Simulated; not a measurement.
**C₂H₈N+: a spread of methods and bases**

Aim: run C₂H₈N+ under a spread of inputs, and see what each costs and gives.

Method: the settings change from run to run; program: unnamed code, Gaussian basis.

### 1 The geometry

An earlier PBE0-D4 in a triple-zeta def2 set relaxation fixed the geometry.

SMILES `C[NH2+]C`, 11 atoms, charge 1, spin multiplicity 1.

Atoms are counted from 1 here; the program's logs count them from 0.

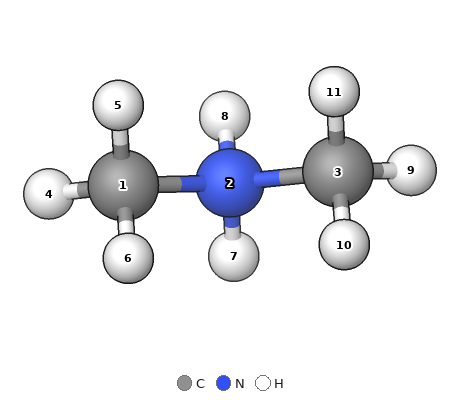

The structure; carbon grey, nitrogen blue, hydrogen white; atoms are numbered from 1 in the order of the file.

### 2 rPW86-PBE/cc-pVTZ-DK

This run has multiplicity 3, a point charge of 2.00 e beside it, D3(BJ) with three-body dispersion.

The input, in.yaml:

```yaml
crystal:
  periodic: [false, false, false]
  atoms:
    - {symbol: C, position_ang: [-0.830248, 0.405820, -0.871910]}
    - {symbol: N, position_ang: [-0.352750, -0.314990, 0.342190]}
    - {symbol: C, position_ang: [1.106279, -0.159332, 0.604143]}
    - {symbol: H, position_ang: [-1.899939, 0.240392, -0.986308]}
    - {symbol: H, position_ang: [-0.294269, 0.019522, -1.736547]}
    - {symbol: H, position_ang: [-0.623854, 1.466971, -0.747597]}
    - {symbol: H, position_ang: [-0.876751, 0.013670, 1.155558]}
    - {symbol: H, position_ang: [-0.573364, -1.308570, 0.251148]}
    - {symbol: H, position_ang: [1.367864, -0.715407, 1.502499]}
    - {symbol: H, position_ang: [1.322423, 0.898578, 0.739079]}
    - {symbol: H, position_ang: [1.654610, -0.546643, -0.252255]}
basis:
  gaussian: {orbitals: cc-pVTZ-DK, point_charges: [{charge: 2.00, position_ang: [5.782, 0.976, 0.899]}]}
total_charge: 1
magnetization: {spin_polarized: true, initial_magnetization: 2}
hamiltonian: {xc: {name: rPW86-PBE}, dispersion: d3bjatm}
output: {forces: true}
```

Started as:

```
$ dft run in.yaml --threads 2 --pin off --events-out ev --progress --plain --max-ram 32768MiB --backend cuda --devices 0, --max-vram 18GiB
```

The program printed:

```text
Functional definition: rPW86-PBE
  name "rPW86-PBE"
  cite "Murray, Lee & Langreth, J. Chem. Theory Comput. 5, 2754 (2009) doi:10.1021/ct900365q"
  cite "Perdew, Burke & Ernzerhof, Phys. Rev. Lett. 77, 3865 (1996) doi:10.1103/PhysRevLett.77.3865"
  parent pbe
  exchange = rpw86_x
  correlation = pbe_c
988 factors; their error is unknown
mean field evaluation 1: about -3655.7651 eV, gradient 8.0e1 eV
mean field evaluation 2: about -3571.4677 eV, gradient 1.4e2 eV
mean field evaluation 4: about -3676.4103 eV, gradient 3.7e1 eV
mean field evaluation 8: about -3684.4638 eV, gradient 6.4e0 eV
mean field evaluation 16: about -3684.8694 eV, gradient 3.6e-1 eV
mean field evaluation 32: about -3684.8473 eV, gradient 5.8e-5 eV
mean field evaluation 64: about -3684.8331 eV, gradient 1.8e-1 eV
mean field evaluation 96: about -3684.2621 eV, gradient 2.4e0 eV
mean field -3684.84734078 eV, -135.4156420944 hartree, gradient 7.5e-6 eV, S^2 2.001595; 10 other end points of the search recorded, 0 dependent functions left out
the calculation of the forces begins
reference -3684.84745816 eV, -135.4156464080 hartree; 14, 12 occupied and 188, 190 virtual orbitals, 988 factors
Total energy: -3685.01358320 eV, -135.4217513907 hartree
Relativity: scalar
Atom 0 at    -0.830248     0.405820    -0.871910 Å, force    -1.149455     0.709371     2.138532 eV/Å
Atom 1 at    -0.352750    -0.314990     0.342190 Å, force     1.396627     1.363712    -2.115507 eV/Å
Atom 2 at     1.106279    -0.159332     0.604143 Å, force     0.801513    -0.853287     0.263932 eV/Å
Atom 3 at    -1.899939     0.240392    -0.986308 Å, force    -0.814711    -1.212907    -0.561157 eV/Å
Atom 4 at    -0.294269     0.019522    -1.736547 Å, force     0.399691    -0.319846    -2.151897 eV/Å
Atom 5 at    -0.623854     1.466971    -0.747597 Å, force     1.171713     0.737219    -0.152028 eV/Å
Atom 6 at    -0.876751     0.013670     1.155558 Å, force    -1.278750     0.696735     2.398324 eV/Å
Atom 7 at    -0.573364    -1.308570     0.251148 Å, force    -0.853006    -2.393078    -0.174635 eV/Å
Atom 8 at     1.367864    -0.715407     1.502499 Å, force    -0.478413    -0.027354     0.910606 eV/Å
Atom 9 at     1.322423     0.898578     0.739079 Å, force     0.287593     1.140199     0.344244 eV/Å
Atom 10 at     1.654610    -0.546643    -0.252255 Å, force    -0.167557     0.029311    -0.995443 eV/Å
Dipole moment:    -0.501937     0.057371    -0.329423 e Å
```

It took 16 s on 1 × H100 (card shared with other runs) with 2 threads, shared host; peak host memory 0.92 GiB.

Largest force 2.878 eV/Å, ⟨S²⟩ 2.002.

### 3 PBE/def2-TZVPD

Options: unrestricted orbitals, relativity set to scalar, the search for lower states set to light.

in.yaml, as its differences from that of step 2:

```diff
@@ -15,6 +15,6 @@
 basis:
-  gaussian: {orbitals: cc-pVTZ-DK, point_charges: [{charge: 2.00, position_ang: [5.782, 0.976, 0.899]}]}
+  gaussian: {orbitals: def2-TZVPD}
 total_charge: 1
-magnetization: {spin_polarized: true, initial_magnetization: 2}
-hamiltonian: {xc: {name: rPW86-PBE}, dispersion: d3bjatm}
-output: {forces: true}
+magnetization: {spin_polarized: true, initial_magnetization: 0}
+hamiltonian: {xc: {name: PBE}, pseudopotentials: {relativity: scalar}}
+scf: {lower_state_search: light}
```

Launched as before.

The program printed:

```text
Functional definition: PBE
  name "PBE"
  cite "Perdew, Burke & Ernzerhof, Phys. Rev. Lett. 77, 3865 (1996) doi:10.1103/PhysRevLett.77.3865"
  parent pbe
  parameter kappa = 0.804
  parameter beta = 0.06672455060314922
  exchange = pbe_x(kappa = kappa, mu = beta*pi^2/3)
  correlation = pbe_c(beta = beta)
935 factors; their error is unknown
mean field evaluation 1: about -3666.6845 eV, gradient 6.7e1 eV
mean field evaluation 2: about -3641.1584 eV, gradient 9.6e1 eV
mean field evaluation 4: about -3685.4656 eV, gradient 8.5e0 eV
mean field evaluation 8: about -3685.7407 eV, gradient 3.6e-2 eV
mean field evaluation 16: about -3685.6935 eV, gradient 2.2e-5 eV
mean field -3685.69349298 eV, -135.4467376143 hartree, gradient 2.2e-5 eV, S^2 0.000000; 0 other end points of the search recorded, 0 dependent functions left out
reference -3685.69352816 eV, -135.4467389070 hartree; 13, 13 occupied and 170, 170 virtual orbitals, 935 factors
Total energy: -3685.69352816 eV, -135.4467389070 hartree
Relativity: scalar
```

Run time: 7 s. Hardware: 1 × H100 (card shared with other runs) with 2 threads, shared host; peak host memory 0.8 GiB.

⟨S²⟩ 0.000.

### 4 r2SCANh/ANO-RCC-VTZP

This run has density fitting with def2-universal-jkfit, D3(BJ) dispersion.

in.yaml, as its differences from that of step 3:

```diff
@@ -15,6 +15,4 @@
 basis:
-  gaussian: {orbitals: def2-TZVPD}
+  gaussian: {orbitals: ANO-RCC-VTZP, fitting: {mean_field: def2-universal-jkfit}}
 total_charge: 1
-magnetization: {spin_polarized: true, initial_magnetization: 0}
-hamiltonian: {xc: {name: PBE}, pseudopotentials: {relativity: scalar}}
-scf: {lower_state_search: light}
+hamiltonian: {xc: {name: r2SCANh}, dispersion: d3bj}
```

Same command.

The program printed:

```text
Warning: the engine holds no damping parameters fitted to this dispersion correction and functional, so the run takes those fitted to r2scanh beside the three-body term, which d3bj leaves out (hamiltonian.dispersion, under Limitations)
Functional definition: r2SCANh
  name "r2SCANh"
  cite "Bursch, Neugebauer, Ehlert & Grimme, J. Chem. Phys. 156, 134105 (2022) doi:10.1063/5.0086040"
  cite "Furness, Kaplan, Ning, Perdew & Sun, J. Phys. Chem. Lett. 11, 8208 (2020) doi:10.1021/acs.jpclett.0c02405"
  cite "Furness, Kaplan, Ning, Perdew & Sun, J. Phys. Chem. Lett. 11, 9248 (2020) doi:10.1021/acs.jpclett.0c03077"
  parent r2scan
  parameter a = 0.1
  parameter k0 = 0.174
  parameter k1 = 0.065
  parameter a1 = 4.9479
  exchange = (1 - a)*r2scan_x(k0 = k0, k1 = k1, a1 = a1) + a*exact_x
  correlation = r2scan_c
371 factors; integrals over basis functions are off by at most 5.1e-1 eV
mean field evaluation 1: about -3674.8300 eV, gradient 8.0e1 eV
mean field evaluation 2: about -3669.1355 eV, gradient 9.3e1 eV
mean field evaluation 4: about -3688.6286 eV, gradient 4.8e0 eV
mean field evaluation 8: about -3688.6768 eV, gradient 2.8e-2 eV
mean field -3688.67678303 eV, -135.5563715014 hartree, gradient 5.8e-5 eV, S^2 0.000000; 0 other end points of the search recorded, 0 dependent functions left out
reference -3688.67679247 eV, -135.5563718485 hartree; 13, 13 occupied and 189, 189 virtual orbitals, 371 factors
Total energy: -3688.72128370 eV, -135.5580068709 hartree
Relativity: scalar
```

Wall time 5.5 s (1 × H100 (card shared with other runs) with 2 threads, shared host); peak host memory 0.82 GiB.

### 5 BHLYP/cc-pVDZ

Options: coordinates scaled by 0.92, a point charge of 2.00 e beside it.

The input, in.yaml:

```yaml
crystal:
  periodic: [false, false, false]
  atoms:
    - {symbol: C, position_ang: [-0.763828, 0.373354, -0.802157]}
    - {symbol: N, position_ang: [-0.324530, -0.289791, 0.314815]}
    - {symbol: C, position_ang: [1.017777, -0.146585, 0.555811]}
    - {symbol: H, position_ang: [-1.747944, 0.221160, -0.907404]}
    - {symbol: H, position_ang: [-0.270728, 0.017960, -1.597623]}
    - {symbol: H, position_ang: [-0.573946, 1.349614, -0.687789]}
    - {symbol: H, position_ang: [-0.806611, 0.012576, 1.063113]}
    - {symbol: H, position_ang: [-0.527495, -1.203884, 0.231056]}
    - {symbol: H, position_ang: [1.258435, -0.658175, 1.382300]}
    - {symbol: H, position_ang: [1.216629, 0.826691, 0.679953]}
    - {symbol: H, position_ang: [1.522241, -0.502912, -0.232074]}
basis:
  gaussian: {orbitals: cc-pVDZ, point_charges: [{charge: 2.00, position_ang: [5.337, -0.926, -0.147]}]}
total_charge: 1
hamiltonian: {xc: {name: BHLYP}}
output: {forces: true}
```

Launched as before.

The program printed:

```text
Functional definition: BHLYP
  name "BHLYP"
  cite "Becke, J. Chem. Phys. 98, 1372 (1993) doi:10.1063/1.464304"
  cite "Becke, Phys. Rev. A 38, 3098 (1988) doi:10.1103/PhysRevA.38.3098"
  cite "Lee, Yang & Parr, Phys. Rev. B 37, 785 (1988) doi:10.1103/PhysRevB.37.785"
  parameter a = 0.5
  exchange = (1 - a)*b88_x + a*exact_x
  correlation = lyp_c
738 factors; integrals over basis functions are off by at most 8.6e-4 eV
mean field evaluation 1: about -3670.9174 eV, gradient 6.0e1 eV
mean field evaluation 2: about -3674.2813 eV, gradient 4.6e1 eV
mean field evaluation 4: about -3678.7952 eV, gradient 1.4e0 eV
mean field evaluation 8: about -3678.7985 eV, gradient 5.5e-3 eV
mean field -3678.79845167 eV, -135.1933495196 hartree, gradient 2.2e-5 eV, S^2 0.000000; 0 other end points of the search recorded, 0 dependent functions left out
the calculation of the forces begins
reference -3678.79858605 eV, -135.1933544581 hartree; 13, 13 occupied and 69, 69 virtual orbitals, 738 factors
Total energy: -3678.79858605 eV, -135.1933544581 hartree
Atom 0 at    -0.763828     0.373354    -0.802157 Å, force    -0.413178     0.372826    -0.619044 eV/Å
Atom 1 at    -0.324530    -0.289791     0.314815 Å, force     0.489513     0.086049    -0.189156 eV/Å
Atom 2 at     1.017777    -0.146585     0.555811 Å, force     0.226542    -0.050937     0.406823 eV/Å
Atom 3 at    -1.747944     0.221160    -0.907404 Å, force    -4.071603    -0.464537    -0.669475 eV/Å
Atom 4 at    -0.270728     0.017960    -1.597623 Å, force     1.847258    -1.345889    -3.474730 eV/Å
Atom 5 at    -0.573946     1.349614    -0.687789 Å, force     0.609240     4.119200     0.255417 eV/Å
Atom 6 at    -0.806611     0.012576     1.063113 Å, force    -2.536846     1.379751     3.846318 eV/Å
Atom 7 at    -0.527495    -1.203884     0.231056 Å, force    -1.246108    -4.564670    -0.242823 eV/Å
Atom 8 at     1.258435    -0.658175     1.382300 Å, force     1.155395    -2.023568     3.502720 eV/Å
Atom 9 at     1.216629     0.826691     0.679953 Å, force     1.004289     4.033156     0.575310 eV/Å
Atom 10 at     1.522241    -0.502912    -0.232074 Å, force     2.135181    -1.434496    -3.321658 eV/Å
Dipole moment:    -0.447195    -0.129563     0.201059 e Å
```

Run time: 6 s. Hardware: 1 × H100 (card shared with other runs) with 2 threads, shared host; peak host memory 0.78 GiB.

Largest force 4.810 eV/Å.

### 6 revPBE0/aug-cc-pVTZ

Set apart from the defaults: density fitting with cc-pVTZ-jkfit, finite nuclei, a point charge of 1.00 e beside it, relativity set to none.

The input, in.yaml:

```yaml
crystal:
  periodic: [false, false, false]
  atoms:
    - {symbol: C, position_ang: [-0.830248, 0.405820, -0.871910]}
    - {symbol: N, position_ang: [-0.352750, -0.314990, 0.342190]}
    - {symbol: C, position_ang: [1.106279, -0.159332, 0.604143]}
    - {symbol: H, position_ang: [-1.899939, 0.240392, -0.986308]}
    - {symbol: H, position_ang: [-0.294269, 0.019522, -1.736547]}
    - {symbol: H, position_ang: [-0.623854, 1.466971, -0.747597]}
    - {symbol: H, position_ang: [-0.876751, 0.013670, 1.155558]}
    - {symbol: H, position_ang: [-0.573364, -1.308570, 0.251148]}
    - {symbol: H, position_ang: [1.367864, -0.715407, 1.502499]}
    - {symbol: H, position_ang: [1.322423, 0.898578, 0.739079]}
    - {symbol: H, position_ang: [1.654610, -0.546643, -0.252255]}
basis:
  gaussian: {orbitals: aug-cc-pVTZ, fitting: {mean_field: cc-pVTZ-jkfit}, nuclear_model: gaussian, point_charges: [{charge: 1.00, position_ang: [4.737, 0.442, 0.748]}]}
total_charge: 1
hamiltonian: {xc: {name: revPBE0}, pseudopotentials: {relativity: none}}
output: {forces: true}
```

The command is unchanged.

The program printed:

```text
Functional definition: revPBE0
  name "revPBE0"
  cite "Zhang & Yang, Phys. Rev. Lett. 80, 890 (1998) doi:10.1103/PhysRevLett.80.890"
  cite "Adamo & Barone, J. Chem. Phys. 110, 6158 (1999) doi:10.1063/1.478522"
  cite "Perdew, Burke & Ernzerhof, Phys. Rev. Lett. 77, 3865 (1996) doi:10.1103/PhysRevLett.77.3865"
  parameter a = 0.25
  parameter kappa = 1.245
  parameter beta = 0.06672455060314922
  exchange = (1 - a)*pbe_x(kappa = kappa, mu = beta*pi^2/3) + a*exact_x
  correlation = pbe_c(beta = beta)
477 factors; integrals over basis functions are off by at most 7.0e-1 eV
mean field evaluation 1: about -3671.6387 eV, gradient 7.9e1 eV
mean field evaluation 2: about -3667.7298 eV, gradient 8.8e1 eV
mean field evaluation 4: about -3684.9627 eV, gradient 4.6e0 eV
mean field evaluation 8: about -3685.0030 eV, gradient 2.5e-2 eV
mean field -3685.00297930 eV, -135.4213617045 hartree, gradient 2.7e-5 eV, S^2 0.000000; 0 other end points of the search recorded, 0 dependent functions left out
the calculation of the forces begins
reference -3685.00301564 eV, -135.4213630401 hartree; 13, 13 occupied and 309, 309 virtual orbitals, 477 factors
Total energy: -3685.00301564 eV, -135.4213630401 hartree
Atom 0 at    -0.830248     0.405820    -0.871910 Å, force    -0.078894     0.189501    -0.300687 eV/Å
Atom 1 at    -0.352750    -0.314990     0.342190 Å, force     0.060602    -0.113383     0.170557 eV/Å
Atom 2 at     1.106279    -0.159332     0.604143 Å, force    -0.040692    -0.040342     0.071366 eV/Å
Atom 3 at    -1.899939     0.240392    -0.986308 Å, force    -0.001942    -0.008624     0.011574 eV/Å
Atom 4 at    -0.294269     0.019522    -1.736547 Å, force    -0.041467    -0.025304    -0.024921 eV/Å
Atom 5 at    -0.623854     1.466971    -0.747597 Å, force    -0.051122     0.018321     0.005185 eV/Å
Atom 6 at    -0.876751     0.013670     1.155558 Å, force    -0.035180    -0.017166     0.030816 eV/Å
Atom 7 at    -0.573364    -1.308570     0.251148 Å, force    -0.036711    -0.029835     0.021178 eV/Å
Atom 8 at     1.367864    -0.715407     1.502499 Å, force    -0.062250    -0.047973     0.056659 eV/Å
Atom 9 at     1.322423     0.898578     0.739079 Å, force    -0.116113     0.080318     0.017329 eV/Å
Atom 10 at     1.654610    -0.546643    -0.252255 Å, force    -0.089661    -0.076857    -0.099765 eV/Å
Dipole moment:    -0.417467    -0.185867     0.141792 e Å
```

It took 9.5 s on 1 × H100 (card shared with other runs) with 2 threads, shared host; peak host memory 0.86 GiB.

Largest force 0.364 eV/Å.

### 7 r2SCAN0/def2-mTZVP

This run has charge +2, multiplicity 2, restricted open-shell orbitals, a point charge of -1.00 e beside it, D3(BJ) dispersion.

in.yaml, as its differences from that of step 6:

```diff
@@ -15,5 +15,6 @@
 basis:
-  gaussian: {orbitals: aug-cc-pVTZ, fitting: {mean_field: cc-pVTZ-jkfit}, nuclear_model: gaussian, point_charges: [{charge: 1.00, position_ang: [4.737, 0.442, 0.748]}]}
-total_charge: 1
-hamiltonian: {xc: {name: revPBE0}, pseudopotentials: {relativity: none}}
+  gaussian: {orbitals: def2-mTZVP, point_charges: [{charge: -1.00, position_ang: [5.209, -0.837, -0.967]}]}
+total_charge: 2
+magnetization: {spin_polarized: false, initial_magnetization: 1}
+hamiltonian: {xc: {name: r2SCAN0}, dispersion: d3bj}
 output: {forces: true}
```

The command is unchanged.

The program printed:

```text
Warning: the engine holds no damping parameters fitted to this dispersion correction and functional, so the run takes those fitted to r2scan0 beside the three-body term, which d3bj leaves out (hamiltonian.dispersion, under Limitations)
Functional definition: r2SCAN0
  name "r2SCAN0"
  cite "Bursch, Neugebauer, Ehlert & Grimme, J. Chem. Phys. 156, 134105 (2022) doi:10.1063/5.0086040"
  cite "Furness, Kaplan, Ning, Perdew & Sun, J. Phys. Chem. Lett. 11, 8208 (2020) doi:10.1021/acs.jpclett.0c02405"
  cite "Furness, Kaplan, Ning, Perdew & Sun, J. Phys. Chem. Lett. 11, 9248 (2020) doi:10.1021/acs.jpclett.0c03077"
  parent r2scan
  parameter a = 0.25
  parameter k0 = 0.174
  parameter k1 = 0.065
  parameter a1 = 4.9479
  exchange = (1 - a)*r2scan_x(k0 = k0, k1 = k1, a1 = a1) + a*exact_x
  correlation = r2scan_c
801 factors; integrals over basis functions are off by at most 1.1e-3 eV
mean field evaluation 1: about -3656.2340 eV, gradient 8.8e1 eV
mean field evaluation 2: about -3656.2292 eV, gradient 8.8e1 eV
mean field evaluation 4: about -3669.6777 eV, gradient 3.0e1 eV
mean field evaluation 8: about -3672.1581 eV, gradient 1.4e0 eV
mean field evaluation 16: about -3672.2117 eV, gradient 2.9e-1 eV
mean field evaluation 32: about -3672.2121 eV, gradient 7.3e-5 eV
mean field evaluation 64: about -3655.1677 eV, gradient 7.9e1 eV
mean field -3672.21211752 eV, -134.9513062041 hartree, gradient 5.3e-6 eV, S^2 0.750000; 8 other end points of the search recorded, 0 dependent functions left out
the calculation of the forces begins
reference -3672.21212694 eV, -134.9513065503 hartree; 13, 12 occupied and 68, 69 virtual orbitals, 801 factors
Total energy: -3672.26055667 eV, -134.9530863100 hartree
Atom 0 at    -0.830248     0.405820    -0.871910 Å, force     1.551394    -0.651679    -0.260178 eV/Å
Atom 1 at    -0.352750    -0.314990     0.342190 Å, force     0.761449    -0.429330     0.264326 eV/Å
Atom 2 at     1.106279    -0.159332     0.604143 Å, force    -3.733523     3.176112     0.371063 eV/Å
Atom 3 at    -1.899939     0.240392    -0.986308 Å, force    -0.865146     0.317254     0.485334 eV/Å
Atom 4 at    -0.294269     0.019522    -1.736547 Å, force     0.297411     0.219757     0.034168 eV/Å
Atom 5 at    -0.623854     1.466971    -0.747597 Å, force    -0.452846     0.868583    -0.465336 eV/Å
Atom 6 at    -0.876751     0.013670     1.155558 Å, force    -0.563792     0.139988     0.397047 eV/Å
Atom 7 at    -0.573364    -1.308570     0.251148 Å, force    -0.058957    -0.553655     0.283126 eV/Å
Atom 8 at     1.367864    -0.715407     1.502499 Å, force     0.982448    -2.165239     0.405354 eV/Å
Atom 9 at     1.322423     0.898578     0.739079 Å, force     0.316435     0.224487    -0.799269 eV/Å
Atom 10 at     1.654610    -0.546643    -0.252255 Å, force     2.825629    -1.281899    -0.994091 eV/Å
Dipole moment:     0.286387    -0.226397     0.263639 e Å
```

It took 17 s on 1 × H100 (card shared with other runs) with 2 threads, shared host; peak host memory 0.84 GiB.

Largest force 4.916 eV/Å.

[end of part 1 of 2]

Hardware used for the timed runs behind this: one NVIDIA H100 GPU, with 2 threads (processor not recorded). Some GPUs were shared, and the program was a development build.
